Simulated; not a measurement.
# BAs (F-43m) under biaxial strain in the (111) plane, part 2 of 3

Wanted: the shifts of the zone-centre modes of BAs (F-43m) with strain.

DFT LDA, scalar-relativistic, plane waves, PAW; PAW set soft_1.

So far. Step 3 (Tight relaxation): The forces vanish by symmetry and the pressure is 0.009 GPa, within the tolerances set. The cell now holds 13.24 Å³/atom.

### 4. Zone-centre response at rest

The modes at rest are the reference of the series, and the response to a field gives the dielectric tensor and the Born charges.

File input.yaml:

```yaml
crystal:
  lattice:
    - [0.0, 2.3658309439, 2.3658309439]
    - [2.3658309439, 0.0, 2.3658309439]
    - [2.3658309439, 2.3658309439, 0.0]
  atoms:
    - { symbol: B, position: [0.0, 0.0, 0.0] }
    - { symbol: As, position: [0.75, 0.75, 0.75] }
kpoints:
  mp_grid: { grid: [12, 12, 12] }
hamiltonian:
  xc: lda
  pseudopotentials: { kind: paw, paw: { folder: soft_1 }, xc_functional: pbe }
scf:
  occupations: { method: fixed }
output:
  eigenvalues: true
phonons:
  method: dfpt
  dielectric: true
  rigid_motions: translations
```

Command:

```console
$ dft run input.yaml --threads 4 --pin off --max-ram 10240MiB --backend cpu --events-out ev --progress --plain --runs-dir out
```

Numbers of over 12 decimals in the logs are rounded to 6 here.

The program printed:

```text
[...]
Crystal: 2 atoms, lattice volume = 26.484 Å³
Basis set: ecut = 420 eV, 531 PW (Γ), exchange–correlation on 48×48×48 points (8 copies of the dense FFT grid, shifted against one another)
Bands: 13, of which v1, the nominal top of the filled ones, is band 9 counted from 1 (8 counted from 0)
Symmetry: 24 space group operations
k-points: 280 of 1728 (irreducible under 4 space group operations, time reversal used)
[...]
SCF iter   1: F=—  HF=-4924.241074 eV  |F-HF|=—  |Δ(HF+E_count)|=         —  Δρ=7.89e-2  dr2=2.11e0  ethr=3.10e-3  ⟨swp⟩=4.4  Hψ=18549  notcnv=0  defer=334
[...]
SCF iter   8: F=-4923.535285 eV  HF=-4923.535285 eV  |F-HF|=1.64e-11  |Δ(HF+E_count)|=   1.12e-9  Δρ=3.31e-7  dr2=1.02e-11  ethr=1.00e-12  ⟨swp⟩=6.6  Hψ=25176  notcnv=0
SCF 1 converged in 8 iterations: F = -4923.535285 eV  dr2 = 1.02e-11
[...]
NSCF: frozen V_eff on 1 k-points
DFPT response loops at Γ: preconditioner auto → none (the input reference at scf.mixing.eps_inf says where Resta's filter doesn't serve); β = 0.50; Broyden in place of MSR1
── the response to a field inside a basis, on 12×12×12 k-points: an SCF that follows is theirs, and a resumed run solves both again ──
Bands: 10, of which v1, the nominal top of the filled ones, is band 9 counted from 1 (8 counted from 0)
k-points: 182 of 1728 (irreducible under 6 space group operations, time reversal used)
[...]
Eigensolver: Dense (182 Hₖ)
SCF iter   1: F=—  HF=-4923.534928 eV  |F-HF|=—  |Δ(HF+E_count)|=         —  Δρ=1.39e-4  dr2=1.23e-6  ethr=1.00e-1
[...]
SCF iter   3: F=-4923.534928 eV  HF=-4923.534928 eV  |F-HF|=4.76e-8  |Δ(HF+E_count)|=   1.30e-7  Δρ=1.53e-5  dr2=3.68e-8  ethr=2.28e-9
SCF 1 converged in 3 iterations: F = -4923.534928 eV  dr2 = 3.68e-8
[...]
SCF converged after 8 iterations
Free energy (F): -4923.535285 eV
[...]
Internal energy: -4923.535285 eV  (E = F + TS)
E sigma→0 (E₀):  -4923.535285 eV
Fermi energy:    10.861208 eV
[...]
--- Band table (eV; the first three rows and the last of 280) ---
  k-point 0: bands = [... 5 lower, -4.7898, 10.8612, 10.8612, 10.8612, 14.1508, 14.1508, 14.1508, 15.8722]
  k-point 1: bands = [... 5 lower, -4.6732, 9.8150, 10.6356, 10.6356, 14.3291, 14.4468, 14.4468, 16.4569]
  k-point 2: bands = [... 5 lower, -4.3270, 7.8675, 10.1604, 10.1604, 14.2543, 15.0589, 15.0589, 17.7116]
  k-point 279: bands = [... 5 lower, -0.3559, 2.8085, 5.1897, 5.4934, 16.0706, 16.8735, 17.6338, 18.0903]
--- Phonons (Γ-DFPT): 2 representative perturbations + reference, on 280 of 1728 k-points (Σ response iterations 6) ---
  k mesh reduced under 4 symmetry operations, with k and −k counted as one. Each operation leaves every solved perturbation unchanged. A smaller set is not considered because the run solves the response to a homogeneous field
  ASR residual: 2.656e-4 → 0.000e0 eV/Å²; symmetrization residual: 7.069e-7 eV/Å²
  ASR residual per site (eV/Å²): 1.04e-4 2.66e-4
  Γ frequencies (cm⁻¹): 0.00 0.00 0.00 699.93 699.93 699.93
  ε∞ (high-frequency dielectric tensor):
        9.657827     0.000000    -0.000000
        0.000000     9.657827     0.000000
       -0.000000     0.000000     9.657827
  ε⁰ (static dielectric tensor: ions relaxed, cell fixed):
        9.774531     0.000000    -0.000000
        0.000000     9.774531     0.000000
       -0.000000     0.000000     9.774531
  ε⁰ − ε∞ (ionic part):
        0.116704     0.000000     0.000000
        0.000000     0.116704     0.000000
        0.000000     0.000000     0.116704
  softest optical mode at Γ: 699.93 cm⁻¹; the repairs (sum rule, projections) moved no ω² at Γ by more than (1.65 cm⁻¹)²
  Born effective charges Z* (e; rows j = field, columns β = displacement):
    site 0:
        -0.53917   -0.00000   -0.00000
        -0.00000   -0.53917   -0.00000
        -0.00000   -0.00000   -0.53917
    site 1:
         0.53917    0.00000    0.00000
         0.00000    0.53917    0.00000
         0.00000    0.00000    0.53917
  Z* charge neutrality: 3.558e-4 e pre-enforcement
  solved inside a basis spanned on kpoints, on 12×12×12 k-points, its susceptibility summed on 16×16×16: ε∞ is read to err by 2.8e-2, Z* by 1.6e-2 e (field_mesh: kpoints solves on kpoints); Z* is corrected for what the basis lacks
  optical modes at Γ without the LO–TO term, one row a degenerate level:
      ω (cm⁻¹)  modes    IR ((D/Å)²/amu)
        699.93      3             2.1298
  optical modes at Γ + LO–TO along q̂ = [1.0000, 0.0000, 0.0000]:
      ω (cm⁻¹)  modes    IR ((D/Å)²/amu)
        699.93      2             1.4199
        704.15      1             0.7099
  optical modes at Γ + LO–TO along q̂ = [0.0000, 1.0000, 0.0000]:
      ω (cm⁻¹)  modes    IR ((D/Å)²/amu)
        699.93      2             1.4199
        704.15      1             0.7099
  optical modes at Γ + LO–TO along q̂ = [0.0000, 0.0000, 1.0000]:
      ω (cm⁻¹)  modes    IR ((D/Å)²/amu)
        699.93      2             1.4199
        704.15      1             0.7099
```

Run time: 71 s. Hardware: 4 threads of Intel Xeon at 2.50GHz (Skylake/Cascade Lake), shared host; peak memory 0.68 GiB; 2.8 min of CPU time.

The column dr2 measures how far the density is from self-consistency, as an energy; F and HF (Harris–Foulkes) agree once it is small.

Numbers from this step:

* sum-rule residual before enforcement: 2.66e-4 eV/Å²
* miss of the charge sum rule: 3.56e-4 e
* estimated error of the dielectric tensor: 0.02750
* estimated error of the Born charges: 0.01564 e
* point group: -43m
* highest optical mode at the zone centre (no LO-TO term): 699.9 cm⁻¹
* lowest optical zone-centre mode: 699.9 cm⁻¹
* mean high-frequency dielectric constant: 9.658
* largest Born charge (third of the trace): -0.5392 e
* mean static dielectric constant: 9.774
* top of the zone-centre spectrum with the field: 704.1 cm⁻¹

Without the LO-TO term. Patterns of degenerate modes are one choice out of their space. The modes at Γ (shares of kinetic energy by element, %):

```
mode  frequency (cm⁻¹)  symmetry  B %  As %
   1               0.0  acoustic   13    87
   2               0.0  acoustic   13    87
   3               0.0  acoustic   13    87
   4             699.9        T2   87    13
   5             699.9        T2   87    13
   6             699.9        T2   87    13
```

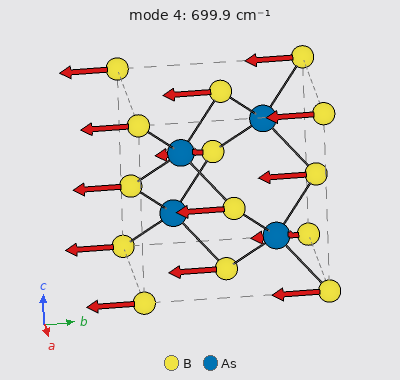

Displacement patterns of mode 4 at Γ; arrows are exaggerated. Bonds to atoms that aren't drawn are left out. Some periodic images of atoms are drawn too.

Optical modes at the zone centre, without and with the macroscopic field of the longitudinal modes; each column is sorted by frequency, so a row need not hold one and the same mode. Modes with and without the field, by row:

```
rank among optical modes  no field (cm⁻¹)  q along (1, 0, 0) (cm⁻¹)
                       1            699.9                     699.9
                       2            699.9                     699.9
                       3            699.9                     704.1
```

Born charge (rows field, columns displacement) (e), principal values of the symmetric part by kind of site:

```
atom  atoms with these values      low   middle     high     mean
  B1                        1  -0.5392  -0.5392  -0.5392  -0.5392
 As2                        1   0.5392   0.5392   0.5392   0.5392
```

In full for B1:

```
-0.5392  0.0000  0.0000
 0.0000 -0.5392  0.0000
 0.0000  0.0000 -0.5392
```

High-frequency dielectric tensor:

```
9.66 0.00 0.00
0.00 9.66 0.00
0.00 0.00 9.66
```

Static dielectric tensor (ions relaxed, fixed cell):

```
9.77 0.00 0.00
0.00 9.77 0.00
0.00 0.00 9.77
```

Transverse modes. Lines of the infrared spectrum (strongest = 100):

```
position (cm⁻¹)  label  relative intensity
            700     T2                 100
```

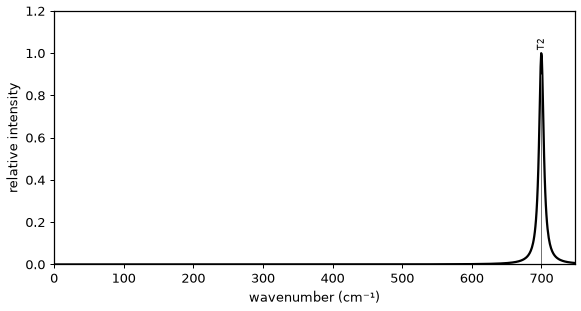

The infrared spectrum, broadened with Lorentzians of width 8 cm⁻¹; bars mark the lines.

Before it was imposed, the acoustic sum rule was missed by 2.7e-4 eV/Å² and the charge sum rule by 3.6e-4 e. Small misses are needed for a sound result but don't prove that mesh and cutoff are converged. The lowest optical mode is real, 700 cm⁻¹.

### 5. Relaxation of a member: biaxial strain of +4 % in the (111) plane

The cell takes a biaxial strain of +4 % in the (111) plane. The strained lengths are held, while the rest of the cell and the atoms relax.

File input.yaml:

```yaml
crystal:
  lattice:
    - [-0.0736994682, 2.3867647136, 2.3867647136]
    - [2.3867647136, -0.0736994682, 2.3867647136]
    - [2.3867647136, 2.3867647136, -0.0736994682]
  atoms:
    - { symbol: B, position: [0.0010375238, 0.0010375238, 0.0010375238] }
    - { symbol: As, position: [0.7489624762, 0.7489624762, 0.7489624762] }
  conventional_axes: [[-1, 1, 0], [0, -1, 1], [1, 1, 1]]
kpoints:
  mp_grid: { grid: [12, 12, 12] }
hamiltonian:
  xc: lda
  pseudopotentials: { kind: paw, paw: { folder: soft_1 }, xc_functional: pbe }
scf:
  occupations: { method: gaussian, width: 0.02 }
output:
  forces: true
  stress: true
  eigenvalues: true
relax:
  adjacent_minimum: "off"
  f_tol: 0.001
  max_steps: 60
  cell: { stress_tol: 0.01, fix: [a, b, gamma] }
```

The program printed:

```text
[...]
Crystal: 2 atoms, lattice volume = 28.452 Å³
Basis set: ecut = 420 eV, 543 PW (Γ)
Bands: 13, of which v1, the nominal top of the filled ones, is band 9 counted from 1 (8 counted from 0)
Symmetry: 6 space group operations
[...]
k-points: 189 of 1728 (time reversal used)
[...]
k-point 188: bands = [... 5 lower, -2.2057, 1.3738, 7.7501, 7.7501, 11.6318, 14.2546, 14.2546, 18.1444]
--- Relaxed structure (4 steps of the walk, 4 accepted, 1 SCFs on fresh bases) ---
[...]
cell:  # Å, volume = 28.3930 Å³
    - [-0.076962, 2.383503, 2.383503]
    - [2.383503, -0.076962, 2.383503]
    - [2.383503, 2.383503, -0.076962]
  atoms:
    - { symbol: B, position: [0.00132151, 0.00132151, 0.00132151] }
    - { symbol: As, position: [0.748678, 0.748678, 0.748678] }
[key lines of the parts left out:]
SCF converged after 5 iterations
Free energy (F): -4923.442411 eV
Fermi energy:    10.416173 eV
P = ⅓ Tr σ = -8.6347 GPa (-86.347 kbar)
```

Run time: 19 s. Hardware: 4 threads; peak memory 0.45 GiB.

The steps of the relaxation:

```
step  energy less that of the first step (eV)  largest force component (eV/Å)  pressure (GPa)  volume (Å³)
   1                                   0.0000                          0.0317           -8.85        28.45
   2                                  -0.0002                          0.0090           -8.50        28.36
   3                                  -0.0002                          0.0025           -8.62        28.39
   4                                  -0.0002                          0.0002           -8.63        28.39
  5*                                  -0.0002                          0.0002           -8.63        28.39
```

Relaxation steps marked * repeat the geometry before them on a plane-wave basis chosen anew for their cell, so energy and pressure can jump there.

Forces are held to the 6 operations that the run works with; a distortion that breaks them can't arise in this run.

```
conventional cell, symmetrised  before  after  change
                         a (Å)   3.480  3.480  +0.0 %
                         b (Å)   3.480  3.480  +0.0 %
                         c (Å)   8.140  8.123  -0.2 %
              volume (Å³/atom)   14.23  14.20  -0.2 %
```

The relaxed structure:

```xyz
2
Lattice="-0.0770 2.3835 2.3835 2.3835 -0.0770 2.3835 2.3835 2.3835 -0.0770" Properties=species:S:1:pos:R:3 pbc="T T T"
B     0.0062    0.0062    0.0062
As    3.5113    3.5113    3.5113
```

Numbers from this step:

```
pressure          : -8.635 GPa
gap on the k-mesh : 0.9029 eV
volume per atom   : 14.20 Å³
```

The largest force component left is 0.18 meV/Å.

### 6. Zone-centre modes of the member: biaxial strain of +4 % in the (111) plane

The zone-centre modes follow for biaxial strain of +4 % in the (111) plane, with the response to a field.

input.yaml, the sections that differ from step 5:

```yaml
crystal:
  lattice:
    - [-0.0769615226, 2.3835026592, 2.3835026592]
    - [2.3835026592, -0.0769615226, 2.3835026592]
    - [2.3835026592, 2.3835026592, -0.0769615226]
  atoms:
    - { symbol: B, position: [0.0013215139, 0.0013215139, 0.0013215139] }
    - { symbol: As, position: [0.7486784861, 0.7486784861, 0.7486784861] }
scf:
  occupations: { method: fixed }
output:
  eigenvalues: true
phonons:
  method: dfpt
  dielectric: true
  rigid_motions: translations
# kpoints, hamiltonian: as in step 5
# relax: removed
```

The program printed:

```text
[...]
Crystal: 2 atoms, lattice volume = 28.393 Å³
Basis set: ecut = 420 eV, 543 PW (Γ), exchange–correlation on 48×48×48 points (8 copies of the dense FFT grid, shifted against one another)
Bands: 13, of which v1, the nominal top of the filled ones, is band 9 counted from 1 (8 counted from 0)
Symmetry: 6 space group operations
k-points: 476 of 1728 (irreducible under 2 space group operations, time reversal used)
[...]
SCF iter   1: F=—  HF=-4924.022577 eV  |F-HF|=—  |Δ(HF+E_count)|=         —  Δρ=6.96e-2  dr2=1.79e0  ethr=3.10e-3  ⟨swp⟩=4.5  Hψ=31597  notcnv=0  defer=579
[...]
SCF iter   9: F=-4923.442412 eV  HF=-4923.442412 eV  |F-HF|=9.09e-13  |Δ(HF+E_count)|=  8.55e-11  Δρ=1.21e-7  dr2=1.59e-12  ethr=1.00e-12  ⟨swp⟩=6.6  Hψ=31253  notcnv=0
SCF 1 converged in 9 iterations: F = -4923.442412 eV  dr2 = 1.59e-12
[...]
Bands: 10, of which v1, the nominal top of the filled ones, is band 9 counted from 1 (8 counted from 0)
k-points: 182 of 1728 (time reversal used)
[...]
Eigensolver: Dense (182 Hₖ)
SCF iter   1: F=—  HF=-4923.442013 eV  |F-HF|=—  |Δ(HF+E_count)|=         —  Δρ=1.31e-4  dr2=1.29e-6  ethr=1.00e-1
[...]
SCF iter   3: F=-4923.442013 eV  HF=-4923.442014 eV  |F-HF|=4.57e-8  |Δ(HF+E_count)|=   1.55e-7  Δρ=1.43e-5  dr2=3.72e-8  ethr=2.35e-9
SCF 1 converged in 3 iterations: F = -4923.442013 eV  dr2 = 3.72e-8
[...]
SCF converged after 9 iterations
Free energy (F): -4923.442412 eV
[...]
Internal energy: -4923.442412 eV  (E = F + TS)
E sigma→0 (E₀):  -4923.442412 eV
Fermi energy:    9.965127 eV
[...]
--- Band table (eV; the first three rows and the last of 476) ---
  k-point 0: bands = [... 5 lower, -5.2387, 9.6973, 9.6973, 9.9651, 12.7595, 12.7595, 13.0009, 14.4256]
  k-point 1: bands = [... 5 lower, -5.1323, 8.6583, 9.5066, 9.7353, 12.9050, 13.0264, 13.5678, 14.8285]
  k-point 2: bands = [... 5 lower, -4.8173, 6.7850, 9.1016, 9.3005, 12.9092, 13.6024, 14.1699, 16.0591]
  k-point 475: bands = [... 5 lower, -2.2057, 1.3738, 7.7501, 7.7501, 11.6318, 14.2546, 14.2546, 18.1444]
[...]
ASR residual: 2.561e-5 → 0.000e0 eV/Å²; symmetrization residual: 4.034e-7 eV/Å²
  ASR residual per site (eV/Å²): 2.56e-5 1.72e-6
  Γ frequencies (cm⁻¹): 0.00 0.00 0.00 633.42 633.42 685.64
  ε∞ (high-frequency dielectric tensor):
       10.064497    -0.304454    -0.304454
       -0.304454    10.064497    -0.304454
       -0.304454    -0.304454    10.064497
  ε⁰ (static dielectric tensor: ions relaxed, cell fixed):
       10.112524    -0.295501    -0.295501
       -0.295501    10.112524    -0.295501
       -0.295501    -0.295501    10.112524
  ε⁰ − ε∞ (ionic part):
        0.048027     0.008953     0.008953
        0.008953     0.048027     0.008953
        0.008953     0.008953     0.048027
[...]
Born effective charges Z* (e; rows j = field, columns β = displacement):
    site 0:
        -0.33190   -0.03957   -0.03957
        -0.03957   -0.33190   -0.03957
        -0.03957   -0.03957   -0.33190
    site 1:
         0.33190    0.03957    0.03957
         0.03957    0.33190    0.03957
         0.03957    0.03957    0.33190
  Z* charge neutrality: 2.761e-3 e pre-enforcement
[...]
optical modes at Γ without the LO–TO term, one row a degenerate level:
      ω (cm⁻¹)  modes    IR ((D/Å)²/amu)
        633.42      2             0.4174
        685.64      1             0.4126
  optical modes at Γ + LO–TO along q̂ = [1.0000, 0.0000, 0.0000]:
      ω (cm⁻¹)  modes    IR ((D/Å)²/amu)
        633.42      1             0.2087
        634.22      1             0.2087
        686.40      1             0.4126
  optical modes at Γ + LO–TO along q̂ = [0.0000, 1.0000, 0.0000]:
      ω (cm⁻¹)  modes    IR ((D/Å)²/amu)
        633.42      1             0.2087
        634.22      1             0.2087
        686.40      1             0.4126
  optical modes at Γ + LO–TO along q̂ = [0.0000, 0.0000, 1.0000]:
      ω (cm⁻¹)  modes    IR ((D/Å)²/amu)
        633.42      1             0.2087
        634.22      1             0.2087
        686.40      1             0.4126
```

Run time: 62 s. Hardware: 4 threads; peak memory 0.92 GiB; 3.5 min of CPU time.

This step gave:

```yaml
sum_rule_residual_before_enforcement: 2.56e-5 eV/Å²
miss_of_the_charge_sum_rule: 0.002761 e
estimated_error_of_the_dielectric_tensor: 0.03462
estimated_error_of_the_born_charges: 0.01744 e
point_group: 3m
highest_optical_mode_at_the_zone_centre_no_lo_to_term: 685.6 cm⁻¹
lowest_optical_zone_centre_mode: 633.4 cm⁻¹
mean_high_frequency_dielectric_constant: 10.06
largest_born_charge_third_of_the_trace: -0.3319 e
mean_static_dielectric_constant: 10.11
top_of_the_zone_centre_spectrum_with_the_field: 686.4 cm⁻¹
```

Without the LO-TO term. Patterns of degenerate modes are one choice out of their space. The modes at Γ (shares of kinetic energy by element, %):

```
mode  frequency (cm⁻¹)  symmetry  B %  As %
   1               0.0  acoustic   13    87
   2               0.0  acoustic   13    87
   3               0.0  acoustic   13    87
   4             633.4         E   87    13
   5             633.4         E   87    13
   6             685.6        A1   87    13
```

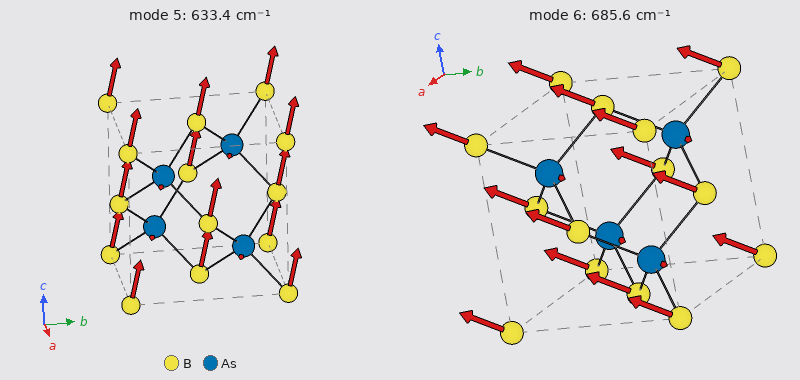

Displacement patterns of modes 5 and 6 at Γ; arrows are exaggerated. Bonds to atoms that aren't drawn are left out. Some periodic images of atoms are drawn too.

Transverse modes. Infrared lines, with heights relative to the strongest:

```
position (cm⁻¹)  label  relative intensity
            633      E                 100
            686     A1                  99
```

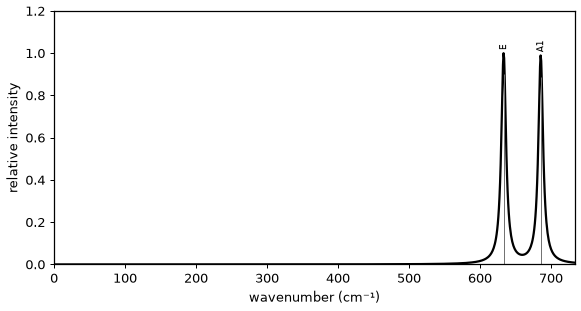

The infrared spectrum, broadened with Lorentzians of width 8 cm⁻¹; bars mark the lines.

Without the LO-TO term the lowest optical mode is real, 633 cm⁻¹, and the highest lies at 685.6 cm⁻¹.

For the highest optical mode at the zone centre (no LO-TO term), step 4 gave 700 cm⁻¹; this run, with strain 4 %, gives 686 cm⁻¹ (-2 %).

(Part 2 of 3 ends here.)

[Logs are printed without paths, hosts, clocks, repeated set-up lines and the standing remarks that a program may print on its own settings, such as how far it seeks lower states.]

[Hosts, paths, dates, database ids (printed as entryN), source tags and the programs' standing remarks are cut or masked in the printed files.]
